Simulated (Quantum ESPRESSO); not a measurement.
# Zone-centre vibrations of BAs

BAs (space group P6₃mc, No. 186), a = 3.341 Å and c = 5.531 Å. Zone-centre modes computed with LDA in Quantum ESPRESSO (a plane-wave cutoff of 544 eV and 9 × 9 × 4 k-points), at the computed lattice constants. Each line is drawn with a width of 6 cm⁻¹, chosen for the plot; the lines are those of transverse modes, and the longitudinal ones of polar modes lie higher.

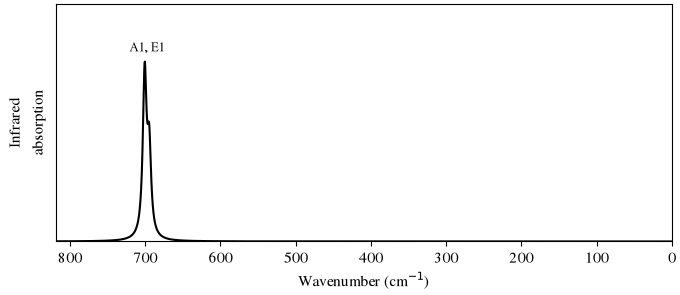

The primitive cell has four atoms, so there are 9 optical modes at the zone centre; they fall on six frequencies. In the infrared spectrum the E1 mode at 700.7 cm⁻¹ is the strongest.

BAs normally takes another structure (F4̄3m).

Measured cost of this study's runs, whether or not they are used above (LDA, BAs, 4 atoms, k-mesh 9×9×4, cutoff 40 Ry), on shared hosts:

| program | run | hardware | wall time |
| --- | --- | --- | --- |
| Quantum ESPRESSO's pw.x | SCF | 4 MPI ranks of Intel Xeon Platinum 8488C (Sapphire Rapids) | 5.4 s |
| Quantum ESPRESSO's ph.x | phonons by linear response | 4 MPI ranks of Intel Xeon Platinum 8488C (Sapphire Rapids) | 70 s |
| Quantum ESPRESSO's dynmat.x | zone-centre modes, IR and Raman | 1 thread of Intel Xeon Platinum 8488C (Sapphire Rapids) | 0.64 s |

Each time is that of one step. Some steps read the files of earlier runs, which need not all be listed here.

[This study's Quantum ESPRESSO runs used version 7.5.]
